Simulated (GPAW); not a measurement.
Consider Ge (Germanium, Fd-3m).

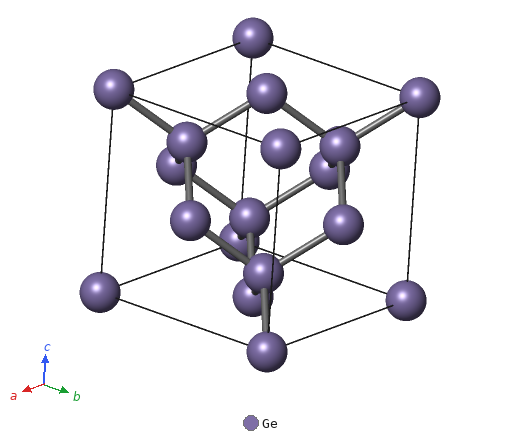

The structure (germanium purple). Bonds to atoms that aren't drawn are left out. Some periodic images of atoms are drawn too.

```
Ge
1.0
     0.00000    2.82891    2.82891
     2.82891    0.00000    2.82891
     2.82891    2.82891    0.00000
Ge
2
Direct
  0.75000 0.75000 0.75000
  0.50000 0.50000 0.50000
```

Absorber: atom 1, with 4 Ge at 2.45 Å (tetrahedral, site symmetry -43m). Method: GPAW, PBE, excited-electron core hole (neutral cell), 8-atom cell with 5.7 Å between holes, 4×4×4 k points, dipole transitions, Gaussian full width 1.96 eV up to 4 eV, rising linearly to 3.5 eV at 25 eV.

Q: Where do the maxima of the Ge K edge fall?

Main maxima up to 28 eV above the zero (height): 3.4 eV (1.63), 6.4 eV (1.13), 9.8 eV (1.14) and 25.8 eV (0.97). A K edge sees empty p states on the absorber. 

The Ge K spectrum (energy from the lowest empty level; intensity scaled to a mean of 1 over the first 20 eV):

| E (eV) | intensity |
| --- | --- |
| -2.0 | 0.01 |
| -0.5 | 0.34 |
| 1.0 | 1.16 |
| 2.5 | 1.44 |
| 4.0 | 1.54 |
| 5.5 | 1.08 |
| 7.0 | 1.09 |
| 8.5 | 0.99 |
| 10.0 | 1.14 |
| 11.5 | 1.02 |
| 13.0 | 0.79 |
| 14.5 | 0.61 |
| 16.0 | 0.69 |
| 17.5 | 0.79 |
| 19.0 | 0.77 |
| 20.5 | 0.80 |
| 22.0 | 0.80 |
| 23.5 | 0.80 |
| 25.0 | 0.93 |
| 26.5 | 0.94 |
| 28.0 | 0.77 |

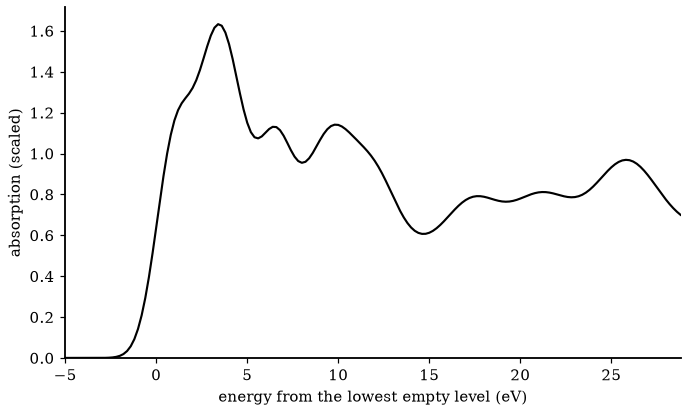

The Ge K edge.

The script folds with a Gaussian, whereas the core hole's own line is a Lorentzian, so the onset is too steep and the first peak too high. The unit cell's mesh shows no gap over 0.35 eV. That is right for a metallic compound; for a small-gap or correlated insulator it would be the fault of the functional or of the assumed magnetic order, and the hole would be screened too well. The holes are only 5.7 Å apart, so the shape is probably not converged with cell size; no larger cell was run here. The structure is a published determination, not relaxed.

Measured cost of the runs behind these results (GPAW, PBE, Ge, cutoff 430 eV), all on 4 MPI ranks of Intel Xeon 6975P-C (Granite Rapids), shared host:

| run | atoms | k-mesh | spectrum's k-mesh | empty bands | core hole | wall time |
| --- | --- | --- | --- | --- | --- | --- |
| SCF | 2 | 8×8×8 | – | – | – | 4.4 s |
| core-level spectrum | 8 | 3×3×3 | 4×4×4 | 111 | XCH | 19 s |

[Banner, clock and machine lines of the logs are left out without a mark of their own.]

[Logs are printed without paths, hosts, clocks, repeated set-up lines and the standing remarks that a program may print on its own settings, such as how far it seeks lower states.]

[Hosts, paths, dates, database ids (printed as entryN), source tags and the programs' standing remarks are cut or masked in the printed files.]

[Lists of maxima count a maximum above −3 eV only where it reaches 4 % of the highest in the window and stands out from its surroundings by 2 % of it (1.5 % where it reaches 55 %); shoulders and weaker maxima are passed over, and of the rest the first, up to two pre-edge ones and the few strongest are named.]
